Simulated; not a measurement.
**Heat carried by phonons in CsSnBr3 (Pm-3m)**

Wanted: κ(T), lifetimes and mean free paths for CsSnBr3. The starting cell is a computed one from a database.

Method: DFT PBEsol, scalar-relativistic, plane waves, PAW.

## 1. The structure

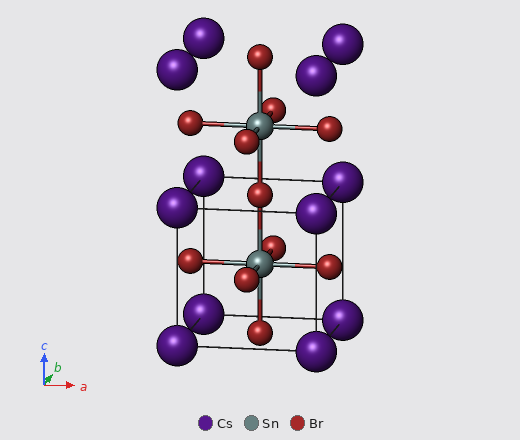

The starting structure, seen slightly off an axis (caesium purple, tin teal, bromine red). 1×1×2 cells are drawn. Some periodic images of atoms are drawn too.

## 2. Probe on a coarse mesh

A cheap single point shows whether the cell is a metal or an insulator and how far it is from rest; that sets the k-mesh and the occupations of what follows.

input.yaml

```yaml
crystal:
  lattice:
    - [5.83900561, 0.0, 0.0]
    - [0.0, 5.83900561, 0.0]
    - [0.0, 0.0, 5.83900561]
  atoms:
    - { symbol: Cs, position: [0.0, 0.0, 0.0] }
    - { symbol: Sn, position: [0.5, 0.5, 0.5] }
    - { symbol: Br, position: [0.5, 0.0, 0.5] }
    - { symbol: Br, position: [0.5, 0.5, 0.0] }
    - { symbol: Br, position: [0.0, 0.5, 0.5] }
kpoints:
  mp_grid: { grid: [4, 4, 4] }
hamiltonian:
  xc: pbesol
scf:
  occupations: { method: gaussian, width: 0.1 }
output:
  forces: true
  stress: true
  eigenvalues: true
```

Run with:

```sh
$ dft run input.yaml --threads 8 --pin off --max-ram 16384MiB --backend cpu --events-out ev --progress --plain --runs-dir out
```

Numbers of over 12 decimals in the logs are rounded to 6 here.

Log:

```text
Engine: dft, aarch64-unknown-linux-gnu
Pseudopotentials: kind: paw
Pseudopotential: Cs, paw, valence charge 9, recommended cutoff 420 eV (normal), Cs.paw
Pseudopotential: Sn, paw, valence charge 14, recommended cutoff 420 eV (normal), Sn.paw
Pseudopotential: Br, paw, valence charge 7, recommended cutoff 420 eV (normal), Br.paw
Functional definition: PBEsol
  exchange = pbesol_x
  correlation = pbesol_c
Crystal: 5 atoms, lattice volume = 199.075 Å³
Basis set: ecut = 420 eV, 3887 PW (Γ), exchange–correlation on 80×80×80 points (8 copies of the dense FFT grid, shifted against one another)
Bands: 27, of which v1, the nominal top of the filled ones, is band 22 counted from 1 (21 counted from 0)
Symmetry: 48 space group operations
Space group: Pm-3m (ITA 221), of the structure as read, at distance tolerance 5.8e-5 Å
k-points: 10 of 64
Non-local potential: Cs, projectors of the file, l = 0: 3, l = 1: 2, l = 2: 2, l = 3: 2
Non-local potential: Sn, projectors of the file, l = 0: 2, l = 1: 2, l = 2: 2, l = 3: 2
Non-local potential: Br, projectors of the file, l = 0: 2, l = 1: 2, l = 2: 2
PAW form: soft (Blöchl's): semilocal exchange-correlation on the pseudo side does not see the compensation charge
PAW frozen core: Cs, regenerated for the run's functional, and the local potential with it (the file was generated under x = pbe(κ = 0.804, μ = 0.219515), c = pbe(β = 0.066725))
PAW frozen core: Sn, regenerated for the run's functional, and the local potential with it (the file was generated under x = pbe(κ = 0.804, μ = 0.219515), c = pbe(β = 0.066725))
PAW frozen core: Br, regenerated for the run's functional, and the local potential with it (the file was generated under x = pbe(κ = 0.804, μ = 0.219515), c = pbe(β = 0.066725))
PAW one-centre angular grid: Cs, 194 points (default); XC on 64 Gauss nodes
PAW one-centre angular grid: Sn, 590 points (default); XC on 64 Gauss nodes
PAW one-centre angular grid: Br, 110 points (default); XC on 64 Gauss nodes
Initial density: superposition of atomic densities (neutral atoms: chi_scale 0, normalization atom), corrected by the library's trained network
Initial wavefunctions: pseudopotential atomic-orbital guess
Functional: x = pbesol(κ = 0.804, μ = 0.123457), c = pbesol(β = 0.046)
SCF iter   1: F=—  HF=-19750.988447 eV  |F-HF|=—  |Δ(HF+E_count)|=         —  Δρ=1.57e-3  dr2=7.01e-3  ethr=1.77e-3  ⟨swp⟩=7.0  Hψ=1372  notcnv=0
preconditioner: auto → Resta (q_TF=auto, 2.121 Å⁻¹)  ε∞=3.7  [insulator: Δε(μ)=0.412 eV  Ē_g=8.141 eV  σ=0.100 eV  W_gap=1.00  n_scr=26 (ndim 8)  ℏωp=13.4 eV  f_vac=0.047  D(μ)=0.01/eV (n_scr^D=0)  ε∞_Penn≈3.7]
SCF iter   2: F=—  HF=-19750.987667 eV  |F-HF|=—  |Δ(HF+E_count)|=   7.80e-4  Δρ=8.90e-4  dr2=2.79e-3  ethr=1.59e-5  ⟨swp⟩=2.3  Hψ=526  notcnv=0
SCF iter   3: F=—  HF=-19750.987331 eV  |F-HF|=—  |Δ(HF+E_count)|=   3.35e-4  Δρ=2.89e-4  dr2=2.00e-4  ethr=6.33e-6  ⟨swp⟩=2.0  Hψ=472  notcnv=0
SCF iter   4: F=—  HF=-19750.987309 eV  |F-HF|=—  |Δ(HF+E_count)|=   2.26e-5  Δρ=1.59e-4  dr2=6.73e-5  ethr=4.53e-7  ⟨swp⟩=2.0  Hψ=472  notcnv=0
SCF iter   5: F=—  HF=-19750.987294 eV  |F-HF|=—  |Δ(HF+E_count)|=   1.49e-5  Δρ=3.72e-5  dr2=7.14e-6  ethr=1.53e-7  ⟨swp⟩=2.0  Hψ=466  notcnv=0
SCF iter   6: F=—  HF=-19750.987294 eV  |F-HF|=—  |Δ(HF+E_count)|=   3.83e-7  Δρ=8.86e-6  dr2=4.18e-7  ethr=1.62e-8  ⟨swp⟩=2.0  Hψ=452  notcnv=0
SCF iter   7: F=-19750.987295 eV  HF=-19750.987295 eV  |F-HF|=1.64e-8  |Δ(HF+E_count)|=   2.76e-7  Δρ=2.17e-6  dr2=1.57e-8  ethr=2.27e-10  ⟨swp⟩=10.5  Hψ=1460  notcnv=0
SCF 1 converged in 7 iterations: F = -19750.987295 eV  dr2 = 1.57e-8
  greatest PAW one-centre occupation: 0.993 electrons in one spin orbital (limit 2), on the Sn atom at site 1 (counted from 0), in its partial waves of l = 2
SCF converged after 7 iterations
Free energy (F): -19750.987295 eV
Harris-Foulkes:  -19750.987295 eV  (|F-HF|=1.64e-8)
Internal energy: -19750.987255 eV  (E = F + TS)
E sigma→0 (E₀):  -19750.987275 eV
Entropy (-TS):   -0.000039 eV (-0.008 meV/atom)
Fermi energy:    4.609144 eV
--- Per-component energies (eV) ---
  E_band       = -292.819046
  E_kinetic    = 726.306608
  E_local      = -2537.958543  (includes V_loc(G=0)·N_el)
  E_nonlocal   = 211.467209
  E_hartree    = 1122.775000
  E_xc         = -1337.109804
  E_vxc        = -534.702774  (∫ρ·V_xc dr)
  E_paw        = -15652.363759  (= ΣΔE_a)
  E_vpaw       = -403.484866  (= ΣTr[D̂ρ^β])
  E_aug_tail   = -0.000002  (compensation charges beyond the density's cutoff)
  E_ewald      = -2284.809775
  E_core_change = 0.705811  (= ΣΔE_core)
  E_smearing   = -0.000039  (= −TS)
  E_closure    = -0.000000  (closes the sum)
  Σ components = -19750.987295   (vs F -19750.987295, Δ=0.00e0)
--- Forces (eV/Å), atoms counted from 1 ---
  atom   1  Cs    -0.00000000     0.00000000     0.00000000
  atom   2  Sn     0.00000000    -0.00000000    -0.00000000
  atom   3  Br    -0.00000000     0.00000000    -0.00000000
  atom   4  Br     0.00000000     0.00000000    -0.00000000
  atom   5  Br     0.00000000    -0.00000000    -0.00000000
  max |Σ_I F_I| component: 7.03e-30 eV/Å
--- Stress (GPa, compression-positive) ---
       -0.617830       0.000000       0.000000
       -0.000000      -0.617830      -0.000000
        0.000000      -0.000000      -0.617830
  P = ⅓ Tr σ = -0.6178 GPa (-6.178 kbar)
--- Band table (eV; the first three rows and the last of 10) ---
  k-point 0: bands = [... 18 lower, 1.4342, 1.5667, 1.5667, 1.5667, 6.5484, 7.6430, 7.6430, 8.2745, ... 1 higher]
  k-point 1: bands = [... 18 lower, 1.3631, 1.4993, 1.4993, 1.6632, 7.1292, 7.5840, 8.0316, 8.1045, ... 1 higher]
  k-point 2: bands = [... 18 lower, 1.2956, 1.4479, 1.4479, 2.4285, 5.8395, 8.0212, 8.6170, 8.7075, ... 1 higher]
  k-point 9: bands = [... 18 lower, 1.9398, 1.9398, 1.9398, 4.4128, 4.8295, 4.8295, 4.8295, 8.0533, ... 1 higher]
```

Run time: 1.4 s. Hardware: 8 threads of Arm Neoverse V1, shared host; peak memory 0.64 GiB.

Reading the cycles: dr2 is the Hartree energy of the density residual (eV), the measure of convergence; HF is the Harris–Foulkes estimate of the energy, which meets the free energy F at convergence.

Numbers from this step:

```
pressure          : -0.6178 GPa
volume per atom   : 39.81 Å³
gap on the k-mesh : 0.4167 eV
```

The start is under -0.62 GPa at this level and looks like an insulator or semiconductor on this mesh.

## 3. Relaxation

Phonons are second derivatives about a minimum, so cell and atoms are relaxed first, inside the symmetry of the start.

input.yaml, the sections that differ from step 2:

```yaml
kpoints:
  mp_grid: { grid: [6, 6, 6] }
scf:
  occupations: { method: gaussian, width: 0.02 }
output:
  forces: true
  stress: true
  eigenvalues: true
  write_density: true
  write_potential: true
  elf: true
  volumetric_format: npy
relax:
  adjacent_minimum: "off"
  f_tol: 0.005
  max_steps: 80
  cell: { stress_tol: 0.05 }
# crystal, hamiltonian: as in step 2
```

Log:

```text
[...]
Crystal: 5 atoms, lattice volume = 199.075 Å³
Basis set: ecut = 420 eV, 3887 PW (Γ), exchange–correlation on 80×80×80 points (8 copies of the dense FFT grid, shifted against one another)
Bands: 27, of which v1, the nominal top of the filled ones, is band 22 counted from 1 (21 counted from 0)
Symmetry: 48 space group operations
[...]
k-points: 20 of 216
[...]
SCF iter   1: F=—  HF=-19751.039778 eV  |F-HF|=—  |Δ(HF+E_count)|=         —  Δρ=1.48e-3  dr2=7.14e-3  ethr=1.77e-3  ⟨swp⟩=8.1  Hψ=2870  notcnv=0
[...]
SCF iter   7: F=-19751.038489 eV  HF=-19751.038489 eV  |F-HF|=3.46e-9  |Δ(HF+E_count)|=   1.76e-7  Δρ=2.17e-6  dr2=8.30e-9  ethr=2.27e-10  ⟨swp⟩=15.4  Hψ=4572  notcnv=0
SCF 1 converged in 7 iterations: F = -19751.038489 eV  dr2 = 8.30e-9
[...]
relax step   1: F+E_penalty+E_count = -19751.03848855 eV  Δ(F+E_penalty+E_count) = +0.000e0 eV  max|allowed force component| = 1.471e-29 eV/Å  Δτ_max = 0.0000 Å  P = -0.783 GPa  Ω = 199.075 Å³  (7 SCF iters, dr2 threshold 1.00e-7 eV, accepted)
Crystal: 5 atoms, lattice volume = 194.965 Å³
Basis set: ecut = 420 eV, 3791 PW (Γ), exchange–correlation on 80×80×80 points (8 copies of the dense FFT grid, shifted against one another)
[...]
iter 1 solved again at ethr=4.07e-6 eV; its pass at ethr=3.10e-3 eV (dr2=1.79e-3 eV) is discarded
[...]
SCF iter   5: F=-19751.053745 eV  HF=-19751.053745 eV  |F-HF|=4.16e-9  |Δ(HF+E_count)|=   5.55e-7  Δρ=4.95e-6  dr2=4.52e-8  ethr=1.14e-9  ⟨swp⟩=12.9  Hψ=4836  notcnv=0
SCF 2 converged in 5 iterations: F = -19751.053745 eV  dr2 = 4.52e-8
relax step   2: F+E_penalty+E_count = -19751.05374549 eV  Δ(F+E_penalty+E_count) = -1.526e-2 eV  max|allowed force component| = 3.044e-29 eV/Å  Δτ_max = 0.0000 Å  P = -0.373 GPa  Ω = 194.965 Å³  energy of the carried Pulay correction = +3.303e-4 eV  (5 SCF iters, dr2 threshold 5.00e-7 eV, accepted)
Crystal: 5 atoms, lattice volume = 191.379 Å³
Basis set: ecut = 420 eV, 3743 PW (Γ), exchange–correlation on 80×80×80 points (8 copies of the dense FFT grid, shifted against one another)
[...]
SCF iter   5: F=-19751.057971 eV  HF=-19751.057971 eV  |F-HF|=5.58e-9  |Δ(HF+E_count)|=   4.34e-7  Δρ=3.98e-6  dr2=3.03e-8  ethr=7.89e-10  ⟨swp⟩=12.6  Hψ=4792  notcnv=0
SCF 3 converged in 5 iterations: F = -19751.057971 eV  dr2 = 3.03e-8
relax step   3: F+E_penalty+E_count = -19751.05797097 eV  Δ(F+E_penalty+E_count) = -4.225e-3 eV  max|allowed force component| = 3.313e-29 eV/Å  Δτ_max = 0.0000 Å  P = +0.029 GPa  Ω = 191.379 Å³  energy of the carried Pulay correction = +6.243e-4 eV  (5 SCF iters, dr2 threshold 3.47e-7 eV, accepted)
[...]
SCF iter   5: F=-19751.057316 eV  HF=-19751.057316 eV  |F-HF|=4.00e-11  |Δ(HF+E_count)|=  2.36e-10  Δρ=1.31e-7  dr2=4.83e-11  ethr=1.00e-12  ⟨swp⟩=7.7  Hψ=3025  notcnv=0
SCF 4 converged in 5 iterations: F = -19751.057316 eV  dr2 = 4.83e-11
relax step   4: F+E_penalty+E_count = -19751.05731565 eV  Δ(F+E_penalty+E_count) = +6.553e-4 eV  max|allowed force component| = 7.323e-30 eV/Å  Δτ_max = 0.0000 Å  P = +0.030 GPa  Ω = 191.379 Å³  stress off target by 2.95e-2 GPa  SCF on the basis re-selected at this cell (its energy is not comparable with the rows above)  (5 SCF iters)
basis re-selected at this cell: Δ(F+E_penalty+E_count) = +6.553e-4 eV, ΔP = +0.001 GPa vs the last step (what re-selecting the basis moved, of the pressure what is left beyond the Pulay correction that the steps carried, after the strain that the cell walked since its last selection, with what the two solves' SCF thresholds leave and, on support functions, any second-order correction that the steps lacked; it is no m [...]
SCF converged after 5 iterations
Free energy (F): -19751.057316 eV
[...]
Internal energy: -19751.057316 eV  (E = F + TS)
E sigma→0 (E₀):  -19751.057316 eV
Fermi energy:    5.135796 eV
[...]
--- Stress (GPa, compression-positive) ---
        0.029538      -0.000000       0.000000
       -0.000000       0.029538       0.000000
        0.000000       0.000000       0.029538
  P = ⅓ Tr σ = 0.0295 GPa (0.295 kbar)
--- Band table (eV; the first three rows and the last of 20) ---
  k-point 0: bands = [... 18 lower, 1.7077, 1.8628, 1.8628, 1.8628, 6.9099, 7.9266, 7.9266, 8.5712, ... 1 higher]
  k-point 1: bands = [... 18 lower, 1.6674, 1.8222, 1.8222, 1.8818, 7.2075, 8.1100, 8.1592, 8.6764, ... 1 higher]
  k-point 2: bands = [... 18 lower, 1.5904, 1.7543, 1.7543, 2.2936, 7.2790, 7.9464, 8.5976, 8.7093, ... 1 higher]
  k-point 19: bands = [... 18 lower, 2.2521, 2.2521, 2.2521, 5.0313, 5.2423, 5.2423, 5.2423, 8.4104, ... 1 higher]
--- Relaxed structure (3 steps of the walk, 3 accepted, 1 SCFs on fresh bases) ---
  F+E_penalty+E_count = -19751.05731565 eV   max|allowed force component| = 7.323e-30 eV/Å   (the final SCF, on the basis selected at the relaxed cell)
  cell:  # Å, volume = 191.3788 Å³
    - [5.762770, 0, 0]
    - [0, 5.762770, 0.0]
    - [0, 0, 5.762770]
  atoms:
    - { symbol: Cs, position: [0, 0, 0] }
    - { symbol: Sn, position: [0.5, 0.5, 0.5] }
    - { symbol: Br, position: [0.5, 0, 0.5] }
    - { symbol: Br, position: [0.5, 0.5, 0] }
    - { symbol: Br, position: [0, 0.5, 0.5] }
```

The job ended after 5 s (8 threads; peak memory 0.71 GiB).

The steps of the relaxation:

| step | energy less that of the first step (eV) | largest force component (eV/Å) | pressure (GPa) | volume (Å³) |
| --- | --- | --- | --- | --- |
| 1 | 0.0000 | 0.0000 | -0.78 | 199.08 |
| 2 | -0.0153 | 0.0000 | -0.37 | 194.97 |
| 3 | -0.0195 | 0.0000 | 0.03 | 191.38 |
| 4* | -0.0188 | 0.0000 | 0.03 | 191.38 |

Relaxation steps marked * repeat the geometry before them on a plane-wave basis chosen anew for their cell, so energy and pressure can jump there.

The run keeps the 48 symmetry operations that it works with, so distortions that break them were not tested.

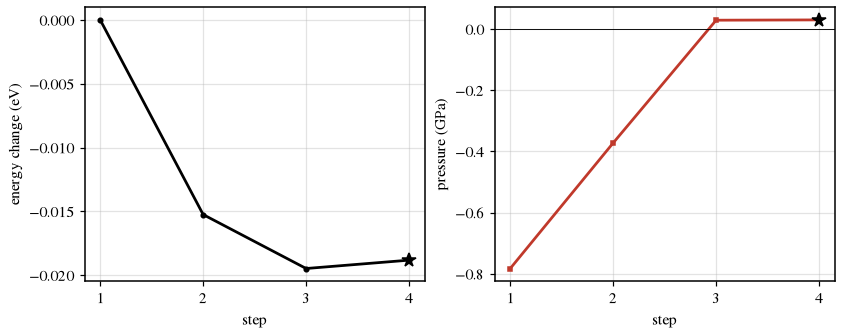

Energy and pressure along the relaxation. Stars mark steps on a basis chosen anew.

```csv
"conventional cell, symmetrised",before,after,change
a (Å),5.839,5.763,-1.3 %
b (Å),5.839,5.763,-1.3 %
c (Å),5.839,5.763,-1.3 %
volume (Å³/atom),39.81,38.28,-3.9 %
```

Final coordinates:

```xyz
5
Lattice="5.7628 0.0000 0.0000 0.0000 5.7628 0.0000 0.0000 0.0000 5.7628" Properties=species:S:1:pos:R:3 pbc="T T T"
Cs    0.0000    0.0000    0.0000
Sn    2.8814    2.8814    2.8814
Br    2.8814    0.0000    2.8814
Br    2.8814    2.8814    0.0000
Br    0.0000    2.8814    2.8814
```

This step gave:

```
pressure          : 0.02954 GPa
gap on the k-mesh : 0.2109 eV
volume per atom   : 38.28 Å³
```

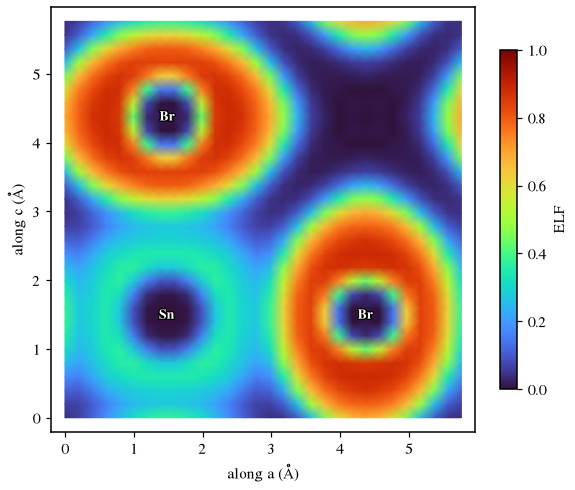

ELF in the ac plane at fractional y = 0.500, with atoms of Sn and Br within 0.2 Å of it. It is the smooth field of the valence electrons, not physical close to the nuclei. The map starts off the cell's origin, so that atoms lie inside it.

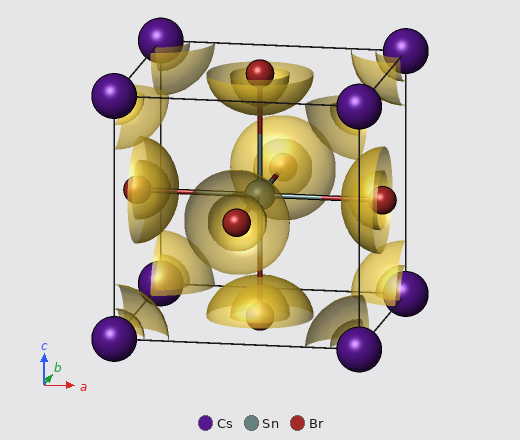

Surface of ELF = 0.82.

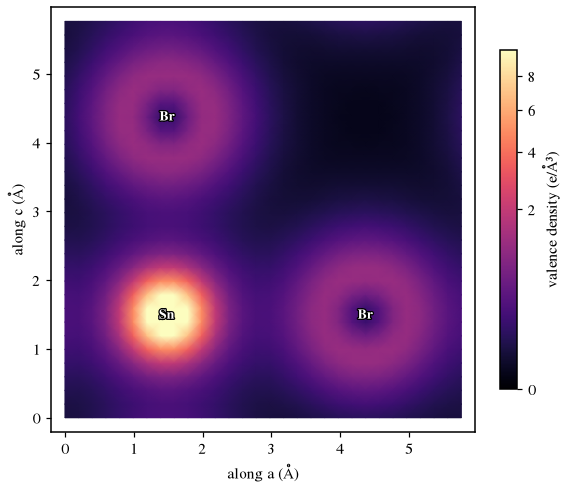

Valence density in the ac plane at fractional y = 0.500, with atoms of Sn and Br within 0.2 Å of it. It is the smooth field of the valence electrons, not physical close to the nuclei. The map starts off the cell's origin, so that atoms lie inside it. The colour scale is stretched toward low values.

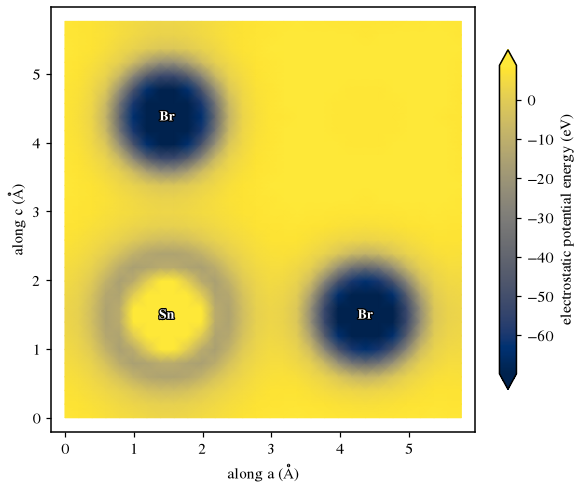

Electrostatic potential energy in the ac plane at fractional y = 0.500, with atoms of Sn and Br within 0.2 Å of it. With pseudopotentials it is smooth inside the atoms' cores, unlike the true potential. The map starts off the cell's origin, so that atoms lie inside it.

The relaxation ends with a pressure of 0.03 GPa.

## 4. Relaxing to small residual forces and stress

The thresholds are tightened for a last relaxation ahead of the phonons, and where mesh or smearing change with them the cell follows.

input.yaml

```yaml
crystal:
  lattice:
    - [5.76276956, 0.0, 0.0]
    - [0.0, 5.76276956, 0.0]
    - [0.0, 0.0, 5.76276956]
  atoms:
    - { symbol: Cs, position: [0.0, 0.0, 0.0] }
    - { symbol: Sn, position: [0.5, 0.5, 0.5] }
    - { symbol: Br, position: [0.5, 0.0, 0.5] }
    - { symbol: Br, position: [0.5, 0.5, 0.0] }
    - { symbol: Br, position: [0.0, 0.5, 0.5] }
kpoints:
  mp_grid: { grid: [6, 6, 6] }
hamiltonian:
  xc: pbesol
scf:
  occupations: { method: gaussian, width: 0.02 }
output:
  forces: true
  stress: true
  eigenvalues: true
relax:
  adjacent_minimum: "off"
  f_tol: 0.001
  max_steps: 60
  cell: { stress_tol: 0.01 }
```

Log:

```text
[...]
Crystal: 5 atoms, lattice volume = 191.379 Å³
Basis set: ecut = 420 eV, 3743 PW (Γ), exchange–correlation on 80×80×80 points (8 copies of the dense FFT grid, shifted against one another)
Bands: 27, of which v1, the nominal top of the filled ones, is band 22 counted from 1 (21 counted from 0)
Symmetry: 48 space group operations
[...]
k-points: 20 of 216
[...]
--- Relaxed structure (3 steps of the walk, 3 accepted, 1 SCFs on fresh bases) ---
[...]
cell:  # Å, volume = 191.6300 Å³
    - [5.765290, 0, 0]
    - [0, 5.765290, 0.0]
    - [0, 0.0, 5.765290]
  atoms:
    - { symbol: Cs, position: [0, 0, 0] }
    - { symbol: Sn, position: [0.5, 0.5, 0.5] }
    - { symbol: Br, position: [0.5, 0, 0.5] }
    - { symbol: Br, position: [0.5, 0.5, 0] }
    - { symbol: Br, position: [0, 0.5, 0.5] }
[key lines of the parts left out:]
SCF converged after 5 iterations
Free energy (F): -19751.057350 eV
Fermi energy:    5.118415 eV
P = ⅓ Tr σ = -0.0000 GPa (-0.000 kbar)
```

It took 5.1 s on 8 threads; peak memory 0.7 GiB.

Little changed from the start: no atom moved by 0.005 Å and no cell edge by 0.1 %.

This step gave:

```yaml
pressure: -3.82e-5 GPa
gap_on_the_k_mesh: 0.2183 eV
volume_per_atom: 38.33 Å³
```

The residual pressure is -3.8e-5 GPa, small enough for phonons.

[end of part 1 of 4]

[Logs are printed without paths, hosts, clocks, repeated set-up lines and the standing remarks that a program may print on its own settings, such as how far it seeks lower states.]

[Hosts, paths, dates, database ids (printed as entryN), source tags and the programs' standing remarks are cut or masked in the printed files.]

[A step with changed settings may run another functional than the one named; its input shows which.]
